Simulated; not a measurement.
**One crystal, many levels of theory: In2Se3 (layers cut from the bulk crystal)**

Wanted: a ladder of band gaps for In2Se3 (layers cut from the bulk crystal), from density functionals to G0W0.

Method: density functionals, hybrids and G0W0, plane waves, PAW.

### 1. Starting point

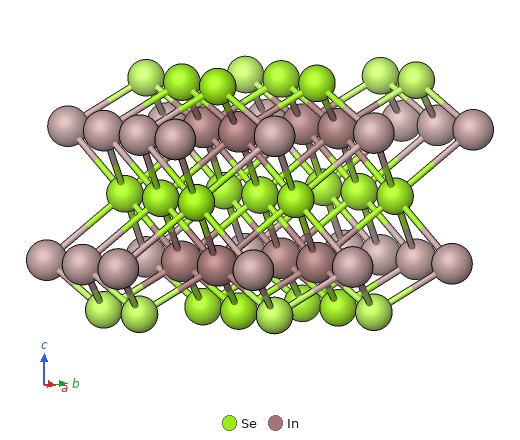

The cell as given, from the side, with the c axis up (selenium green, indium brown). 2×2×1 cells are drawn. Some periodic images of atoms are drawn too.

The cell holds 5 atoms: 3 Se and 2 In. Cell: a = 3.964 Å, b = 3.965 Å, c = 36.100 Å, α = 90.0°, β = 90.0°, γ = 120.0°. It derives from In2Se3. Vacuum lies along c.

The structure was relaxed with PBE-D3(BJ). At the settings of the band run the largest force is still 0.10 eV/Å. The runs that relaxed it are not among those shown. The default PAW set here is soft_2. Its files were made with PBE. The Coulomb interaction is cut off across the vacuum.

### 2. PBE on the 6×6×1 mesh

Levels along a band path and on the mesh show where this functional puts the band edges.

This step: DFT, PBE, plane waves, PAW.

Contents of input.yaml:

```yaml
crystal:
  lattice:
    - [3.964323945, 0.0008273117, 0.0]
    - [-1.9830464137, 3.4329536581, 0.0]
    - [0.0, 0.0, 36.1]
  atoms:
    - { symbol: Se, position: [0.3359206535, 0.6692659313, 0.4108861016] }
    - { symbol: In, position: [0.669242487, 0.335924984, 0.4484169093] }
    - { symbol: Se, position: [0.002670878, 0.002662688, 0.5] }
    - { symbol: In, position: [0.336099269, 0.669400392, 0.5515830907] }
    - { symbol: Se, position: [0.6694211025, 0.3360594447, 0.5891138984] }
  periodic: [true, true, false]
kpoints:
  mp_grid: { grid: [6, 6, 1] }
  band_path:
    path:
      - [0, 0, 0]
      - [0.5, 0, 0]
      - [0.3333333333333, 0.3333333333333, 0]
      - [0, 0, 0]
    npoints: 10
hamiltonian:
  xc: pbe
scf:
  occupations: { method: fermi_dirac, width: 0.02 }
  n_extra_bands: 5
output:
  eigenvalues: true
  forces: true
  stress: true
  write_density: true
  write_potential: true
  elf: true
  volumetric_format: npy
```

Started as:

```sh
dft run input.yaml --threads 3 --pin off --max-ram 92160MiB --backend cuda --events-out ev --progress --plain --runs-dir out --devices 1 --max-vram 13GiB  # rebuilt from the run's record
```

Numbers of over 12 decimals in the logs are rounded to 6 here.

The log of the run:

```text
scf.n_extra_bands = 5 over 37 filled bands (N_el = 74.0): the run solves 42 bands
GPUs: using 1 of 1 available (devices: 1).
Engine: dft, x86_64-unknown-linux-gnu
Pseudopotentials: kind: paw
Pseudopotential: Se, paw, valence charge 16, recommended cutoff 420 eV (normal), Se.paw
Pseudopotential: In, paw, valence charge 13, recommended cutoff 420 eV (normal), In.paw
Functional definition: PBE
  parameter kappa = 0.804
  parameter beta = 0.066725
  exchange = pbe_x(kappa = kappa, mu = beta*pi^2/3)
  correlation = pbe_c(beta = beta)
device memory: the entry about to start is reckoned to put 6.2 GiB on a device that reports 31.6 GiB free (of which the cap on the GPU budget leaves the run 13.0 GiB)
GPU FFT provider: cuFFT
GPU libraries: cuBLAS 13.8.2, cuFFT 12.4.0, cuSOLVER 12.3.4
Crystal: 5 atoms, lattice volume = 491.356 Å³
Basis set: ecut = 420 eV, 9721 PW (Γ), exchange–correlation on 54×54×486 points (8 copies of the dense FFT grid, shifted against one another)
Bands: 42, of which v1, the nominal top of the filled ones, is band 37 counted from 1 (36 counted from 0)
Symmetry: 2 space group operations
Space group: P-1 (ITA 2), of the structure as read, at distance tolerance 7.9e-5 Å
k-points: 20 of 36
Non-local potential: Se, projectors of the file, l = 0: 2, l = 1: 2, l = 2: 3, l = 3: 1
Non-local potential: In, projectors of the file, l = 0: 2, l = 1: 2, l = 2: 2, l = 3: 2
PAW form: soft (Blöchl's): semilocal exchange-correlation on the pseudo side does not see the compensation charge
PAW one-centre angular grid: Se, 590 points (default); XC on 64 Gauss nodes
PAW one-centre angular grid: In, 590 points (default); XC on 64 Gauss nodes
Initial density: superposition of atomic densities (neutral atoms: chi_scale 0, normalization atom), corrected by the library's trained network
Initial wavefunctions: pseudopotential atomic-orbital guess
GPU buffer pool allocated for 177147 grid points (all kernels)
GPU transforms: local potential and band sums: pruned to the plane-wave sphere, on 27×27×243
Functional: x = pbe(κ = 0.804, μ = 0.219515), c = pbe(β = 0.066725)
SCF iter   1: F=—  HF=-27605.297820 eV  |F-HF|=—  |Δ(HF+E_count)|=         —  Δρ=6.59e-4  dr2=2.88e-3  ethr=1.77e-3  ⟨swp⟩=15.7  Hψ=4760  notcnv=0
preconditioner: auto → Resta (q_TF=auto, 1.990 Å⁻¹)  ε∞=1.7  [insulator: Δε(μ)=0.466 eV  Ē_g=12.917 eV  σ=0.020 eV  W_gap=1.00  n_scr=76 (ndim 8)  ℏωp=11.1 eV  f_vac=0.727  D(μ)=0.00/eV (n_scr^D=0)  ε∞_Penn≈1.7  vacuum switching on, ρ_ref=1.2e-2 e/Å³]
SCF iter   2: F=—  HF=-27605.295996 eV  |F-HF|=—  |Δ(HF+E_count)|=   1.82e-3  Δρ=3.38e-4  dr2=6.52e-4  ethr=3.89e-6  ⟨swp⟩=4.0  Hψ=2501  notcnv=0  defer=17
SCF iter   3: F=—  HF=-27605.296499 eV  |F-HF|=—  |Δ(HF+E_count)|=   5.02e-4  Δρ=1.57e-4  dr2=7.79e-4  ethr=8.81e-7  ⟨swp⟩=3.6  Hψ=1911  notcnv=0  defer=17
SCF iter   4: F=—  HF=-27605.296483 eV  |F-HF|=—  |Δ(HF+E_count)|=   1.56e-5  Δρ=6.77e-5  dr2=3.22e-5  ethr=8.81e-7  ⟨swp⟩=2.1  Hψ=1038  notcnv=0  defer=17
SCF iter   5: F=—  HF=-27605.296766 eV  |F-HF|=—  |Δ(HF+E_count)|=   2.83e-4  Δρ=2.77e-5  dr2=3.48e-6  ethr=4.35e-8  ⟨swp⟩=2.9  Hψ=1698  notcnv=0  defer=17
SCF iter   6: F=—  HF=-27605.296771 eV  |F-HF|=—  |Δ(HF+E_count)|=   5.22e-6  Δρ=8.18e-6  dr2=4.14e-7  ethr=4.71e-9  ⟨swp⟩=3.1  Hψ=1422  notcnv=0  defer=17
SCF iter   7: F=-27605.296772 eV  HF=-27605.296772 eV  |F-HF|=6.76e-8  |Δ(HF+E_count)|=   4.95e-7  Δρ=2.01e-6  dr2=4.86e-8  ethr=1.35e-10  ⟨swp⟩=21.9  Hψ=8092  notcnv=0
SCF 1 converged in 7 iterations: F = -27605.296772 eV  dr2 = 4.86e-8
  Residual-converged pass: ⟨swp⟩=1.2  Hψ=925  notcnv=0  max |occ|·‖R‖ = 7.0e-9 eV (tolerance 1.0e-8 eV)  dr2=4.86e-8  dr2_onsite=6.05e-9  max |Δocc| = 1.9e-14
[...]
device memory: the entry about to start is reckoned to put 4.1 GiB on a device that reports 31.7 GiB free (of which the cap on the GPU budget leaves the run 13.0 GiB)
NSCF: frozen V_eff on 31 k-points
WARN: The input density's exchange-correlation potential varies sharply where the density is thin. Do not read a vacuum level from v_tot or v_xc, or from such a field of the output density. On a cell that repeats whose density bears no net charge and no dipole along the vacuum's axis use v_es (v_loc + v_h of the components); under efield.dipole_correction with no amplitude use v_es + v_field, which holds any external [...]
SCF converged after 7 iterations
Free energy (F): -27605.296772 eV
Harris-Foulkes:  -27605.296772 eV  (|F-HF|=6.76e-8)
Internal energy: -27605.296771 eV  (E = F + TS)
E sigma→0 (E₀):  -27605.296771 eV
Entropy (-TS):   -0.000001 eV (-0.000 meV/atom)
Fermi energy:    -5.915875 eV
--- Per-component energies (eV) ---
  E_band       = -2237.993359
  E_kinetic    = 842.083533
  E_local      = -236209.824212  (includes V_loc(G=0)·N_el)
  E_nonlocal   = -1050.808282
  E_hartree    = 117313.715361
  E_xc         = -741.772796
  E_vxc        = -491.448277  (∫ρ·V_xc dr)
  E_paw        = -14047.454100  (= ΣΔE_a)
  E_vpaw       = 44.614795  (= ΣTr[D̂ρ^β])
  E_aug_tail   = -0.001743  (compensation charges beyond the density's cutoff)
  E_ewald      = 106288.765468
  E_smearing   = -0.000001  (= −TS)
  E_closure    = 0.000000  (closes the sum)
  Σ components = -27605.296772   (vs F -27605.296772, Δ=0.00e0)
--- Forces (eV/Å), atoms counted from 1 ---
  atom   1  Se     0.00008014     0.00009752    -0.10146165
  atom   2  In     0.00012395     0.00011741    -0.06623010
  atom   3  Se     0.00000000     0.00000000     0.00000000
  atom   4  In    -0.00012395    -0.00011741     0.06623010
  atom   5  Se    -0.00008014    -0.00009752     0.10146165
  max |Σ_I F_I| component: 1.39e-17 eV/Å
--- 2D stress c σ (N/m, compression-positive) ---
        1.716028       0.001173       0.000000
        0.001173       1.713773       0.000000
        0.000000       0.000000       0.000000
  P = ½ c Tr σ = 1.7149 N/m
--- Band table (eV; the first three rows and the last of 20) ---
  k-point 0: bands = [... 33 lower, -6.2916, -6.2912, -6.1995, -6.1990, -4.6429, -3.3210, -2.8537, -0.9569, ... 1 higher]
  k-point 1: bands = [... 33 lower, -7.0991, -6.6509, -6.5839, -6.1571, -3.6659, -3.3726, -1.8353, -0.9402, ... 1 higher]
  k-point 2: bands = [... 33 lower, -7.5168, -7.1036, -6.5182, -6.2920, -5.0494, -3.1066, -2.0785, -0.4149, ... 1 higher]
  k-point 19: bands = [... 33 lower, -7.9546, -7.3301, -6.4664, -6.3778, -5.6892, -3.3602, -2.2096, -0.6078, ... 1 higher]
```

The job ended after 14 s (1 × NVIDIA H100 80GB HBM3 (shared by 6 runs) with 3 threads of AMD EPYC 7R13 (Zen 3), shared host; peak memory 1.2 GiB; 25 s of CPU time).

The column dr2 measures how far the density is from self-consistency, as an energy; F and HF (Harris–Foulkes) agree once it is small.

This step gave:

| Property | Result |
| --- | --- |
| filled bands | 37 |
| gap | 0.4634 eV |
| valence top at | k = (0.150, 0.000, 0.000) |
| conduction bottom at | M |
| least direct gap | 0.6886 eV |
| cell height | 36.1 Å |
| thickness between outer atoms | 6.434 Å |
| ionisation potential (top face) | 6.153 eV |
| electron affinity (top face) | 5.689 eV |

Over mesh and path the gap is 0.463 eV, from k = (0.150, 0.000, 0.000) to k = (0.500, 0.000, 0.000). The least direct gap found is 0.689 eV, at k = (0.500, 0.000, 0.000). The program's warnings for this run: xc potential rough in thin density.

### 3. PBE+SOC on the 6×6×1 mesh

This run has two-component orbitals with spin-orbit coupling.

This step: DFT, PBE with spin-orbit coupling, plane waves, PAW.

input.yaml, as its differences from that of step 2:

```diff
@@ -25,3 +25,6 @@
   occupations: { method: fermi_dirac, width: 0.02 }
-  n_extra_bands: 5
+  n_extra_bands: 10
+magnetization:
+  noncollinear: true
+  spin_orbit: true
 output:
@@ -30,5 +33 @@
   stress: true
-  write_density: true
-  write_potential: true
-  elf: true
-  volumetric_format: npy
```

The log of the run:

```text
[...]
GPUs: using 1 of 1 available (devices: 1).
[...]
non-collinear run that drives no moment, with spin-orbit: no starting moment large enough to seed its density (crystal.atoms[].spin), no starting occupations that ask for one, no magnetisation constraint and no magnetic field, so the semilocal B_xc is pinned to zero
[...]
GPU FFT provider: cuFFT
GPU libraries: cuBLAS 13.8.2, cuFFT 12.4.0, cuSOLVER 12.3.4
Crystal: 5 atoms, lattice volume = 491.356 Å³
Basis set: ecut = 420 eV, 9721 PW (Γ), exchange–correlation on 54×54×486 points (8 copies of the dense FFT grid, shifted against one another)
Bands: 84, of which v1, the nominal top of the filled ones, is band 74 counted from 1 (73 counted from 0)
Symmetry: 2 space group operations + 2 with time reversal
[...]
k-points: 20 of 36
[...]
atom   1  Se     0.00008082     0.00009853    -0.10284902
  atom   2  In     0.00012344     0.00011642    -0.06430729
  atom   3  Se     0.00000000     0.00000000     0.00000000
  atom   4  In    -0.00012344    -0.00011642     0.06430729
  atom   5  Se    -0.00008082    -0.00009853     0.10284902
  max |Σ_I F_I| component: 1.36e-20 eV/Å
--- 2D stress c σ (N/m, compression-positive) ---
        1.710480       0.001172       0.000000
        0.001172       1.708225       0.000000
        0.000000       0.000000       0.000000
  P = ½ c Tr σ = 1.7094 N/m
--- Band table (eV; the first three rows and the last of 20) ---
  k-point 0: bands = [... 70 lower, -6.1447, -6.1447, -6.0622, -6.0622, -4.6266, -4.6266, -3.3142, -3.3142, ... 6 higher]
  k-point 1: bands = [... 70 lower, -6.5046, -6.5046, -6.1406, -6.1406, -3.6575, -3.6575, -3.3678, -3.3678, ... 6 higher]
  k-point 2: bands = [... 70 lower, -6.5540, -6.5540, -6.2446, -6.2446, -5.0436, -5.0436, -3.0977, -3.0977, ... 6 higher]
  k-point 19: bands = [... 70 lower, -6.5530, -6.5530, -6.2899, -6.2899, -5.6803, -5.6803, -3.3502, -3.3502, ... 6 higher]
[key lines of the parts left out:]
SCF converged after 9 iterations
Magnetization: |M| = 0.0000 μB,  M = (+0.0000, +0.0000, +0.0000) μB
Free energy (F): -27609.633257 eV
Fermi energy:    -5.880986 eV
```

The job ended after 19 s (1 × NVIDIA H100 80GB HBM3 (shared by 6 runs) with 3 threads; peak memory 2 GiB).

This step gave:

- filled bands: 74
- gap: 0.3816 eV
- valence top at: Γ
- conduction bottom at: M
- least direct gap: 0.6094 eV
- cell height: 36.1 Å
- thickness between outer atoms: 6.434 Å
- ionisation potential (top face): 6.062 eV
- electron affinity (top face): 5.681 eV

Over mesh and path the gap is 0.382 eV, from k = Γ to k = (0.500, 0.000, 0.000). The least direct gap found is 0.609 eV, at k = (0.500, 0.000, 0.000). PBE+SOC against PBE: 0.382 − 0.463 = −0.081 eV. Mesh, set of files and cutoff are the same, but the valence top lies at another k point, so this need not be the shift of one pair of states.

### 4. r2SCAN on the 6×6×1 mesh

r2SCAN is a meta-GGA: it depends on the kinetic-energy density as well as on the density and its gradient.

This step: DFT, r2SCAN, plane waves, PAW.

input.yaml, as its differences from that of step 3:

```diff
@@ -16,15 +16,12 @@
     path:
-      - [0, 0, 0]
-      - [0.5, 0, 0]
-      - [0.3333333333333, 0.3333333333333, 0]
-      - [0, 0, 0]
-    npoints: 10
+      - [0.0, 0.0, 0.0]
+      - [0.5, 0.0, 0.0]
+      - [0.3333333333, 0.3333333333, 0.0]
+      - [0.15, 0.0, 0.0]
+    npoints: 1
 hamiltonian:
-  xc: pbe
+  xc: r2scan
 scf:
-  occupations: { method: fermi_dirac, width: 0.02 }
-  n_extra_bands: 10
-magnetization:
-  noncollinear: true
-  spin_orbit: true
+  occupations: { method: fixed }
+  n_extra_bands: 5
 output:
@@ -33 +30,5 @@
   stress: true
+  write_density: true
+  write_potential: true
+  elf: true
+  volumetric_format: npy
```

The log of the run:

```text
[...]
GPUs: using 1 of 1 available (devices: 1).
[...]
GPU FFT provider: cuFFT
GPU libraries: cuBLAS 13.8.2, cuFFT 12.4.0, cuSOLVER 12.3.4
Crystal: 5 atoms, lattice volume = 491.356 Å³
Basis set: ecut = 500 eV, 12485 PW (Γ), exchange–correlation on 120×120×1080 points (64 copies of the dense FFT grid, shifted against one another)
[...]
k-point 1: bands = [... 33 lower, -7.4767, -7.0225, -6.9391, -6.5378, -3.6379, -3.3208, -1.6222 (-1.6222°), -0.7282, ... 1 higher]
  k-point 2: bands = [... 33 lower, -7.8867, -7.4683, -6.8962, -6.6804, -5.1035, -3.0553, -1.8782, -0.2549, ... 1 higher]
  k-point 19: bands = [... 33 lower, -8.2850, -7.6999, -6.8448, -6.7695, -5.7765, -3.3119, -2.0328, -0.4969, ... 1 higher]
  ° read free of the cell's end (the report's vacuum.weakly_bound_levels)
[key lines of the parts left out:]
SCF converged after 7 iterations
Free energy (F): -27661.229112 eV
Fermi energy:    -6.537814 eV
P = ½ c Tr σ = -0.1619 N/m
```

Elapsed: 16 s, on 1 × NVIDIA H100 80GB HBM3 (shared by 6 runs) with 3 threads; peak memory 1.8 GiB.

This step gave:

* gap: 0.7557 eV
* valence top at: k = (0.150, 0.000, 0.000)
* conduction bottom at: M
* least direct gap: 0.9929 eV
* ionisation potential (top face): 6.533 eV
* electron affinity (top face): 5.777 eV

Over mesh and listed points the gap is 0.756 eV, from k = (0.150, 0.000, 0.000) to k = (0.500, 0.000, 0.000). The least direct gap found is 0.993 eV, at k = (0.500, 0.000, 0.000). On the 6×6×1 mesh alone the same run gives 0.761 eV, so that mesh misses an edge of r2SCAN: 0.761 − 0.756 = +0.005 eV. r2SCAN against PBE: 0.756 − 0.463 = +0.293 eV. The runs also differ in plane-wave cutoff (420 eV and 500 eV), so how much of this comes from the functional alone is not known. The program's warnings for this run: xc potential rough in thin density.

### 5. HSE06 on the 6×6×1 mesh

HSE06 mixes in a quarter of exact exchange at short range.

This step: DFT, HSE06, plane waves, PAW.

input.yaml, as its differences from that of step 4:

```diff
@@ -22,3 +22,3 @@
 hamiltonian:
-  xc: r2scan
+  xc: hse06
 scf:
@@ -26,9 +26,4 @@
   n_extra_bands: 5
+  convergence: { dr2_threshold: 1.0e-10 }
 output:
   eigenvalues: true
-  forces: true
-  stress: true
-  write_density: true
-  write_potential: true
-  elf: true
-  volumetric_format: npy
```

The log of the run:

```text
[...]
GPUs: using 1 of 1 available (devices: 1).
[...]
davidson cushion auto → on  (no smearing: the cushion is to keep the highest requested band from converging to the state above it; pin scf.eigensolver.cushion to override)
[...]
GPU FFT provider: cuFFT
GPU libraries: cuBLAS 13.8.2, cuFFT 12.4.0, cuSOLVER 12.3.4
Crystal: 5 atoms, lattice volume = 491.356 Å³
Basis set: ecut = 420 eV, 9721 PW (Γ)
[...]
k-point 0: bands = [... 33 lower, -6.9119, -6.9115, -6.8178, -6.8172, -4.4936, -3.0111, -2.6482, -0.6612, ... 1 higher]
  k-point 1: bands = [... 33 lower, -7.7827, -7.3054, -7.2303, -6.7701, -3.4661, -3.1190, -1.5433, -0.6372, ... 1 higher]
  k-point 2: bands = [... 33 lower, -8.2561, -7.7997, -7.1744, -6.9207, -4.9920, -2.7991, -1.8291, -0.2160, ... 1 higher]
  k-point 19: bands = [... 33 lower, -8.6884, -8.0487, -7.1244, -7.0175, -5.7074, -3.0769, -1.9748, -0.4536, ... 1 higher]
  the weakly bound empty levels are not read free of the cell's end (exact_exchange)
[key lines of the parts left out:]
Free energy (F): -27617.839262 eV
Fermi energy:    -6.770150 eV
```

Wall time 88 s (1 × NVIDIA H100 80GB HBM3 (shared by 6 runs) with 3 threads); peak memory 2.6 GiB.

This step gave:

* gap: 1.058 eV
* valence top at: k = (0.150, 0.000, 0.000)
* conduction bottom at: M
* least direct gap: 1.310 eV
* ionisation potential (top face): 6.766 eV
* electron affinity (top face): 5.708 eV
* exact-exchange fraction: 0.25

Over mesh and listed points the gap is 1.058 eV, from k = (0.150, 0.000, 0.000) to k = (0.500, 0.000, 0.000). The least direct gap found is 1.310 eV, at k = (0.500, 0.000, 0.000). On the 6×6×1 mesh alone the same run gives 1.062 eV, so that mesh misses an edge of HSE06: 1.062 − 1.058 = +0.004 eV. HSE06 against PBE: 1.058 − 0.463 = +0.595 eV, with the same mesh, files and cutoff, and both edges at the same k points.

(Part 1 of 2 ends here.)

[Paths, hosts, dates, memory and timing lines, banners, echoed tables and standing remarks are left out of the program output.]

[Logs are printed without paths, hosts, clocks, repeated set-up lines and the standing remarks that a program may print on its own settings, such as how far it seeks lower states.]

[Runs of the session that timed out or met a known fault of the program may be left out.]

[Cells called generated may have been cut or substituted from an entry of the Crystallography Open Database or the Materials Project.]

[Hosts, paths, dates, database ids (printed as entryN), source tags and the programs' standing remarks are cut or masked in the printed files.]
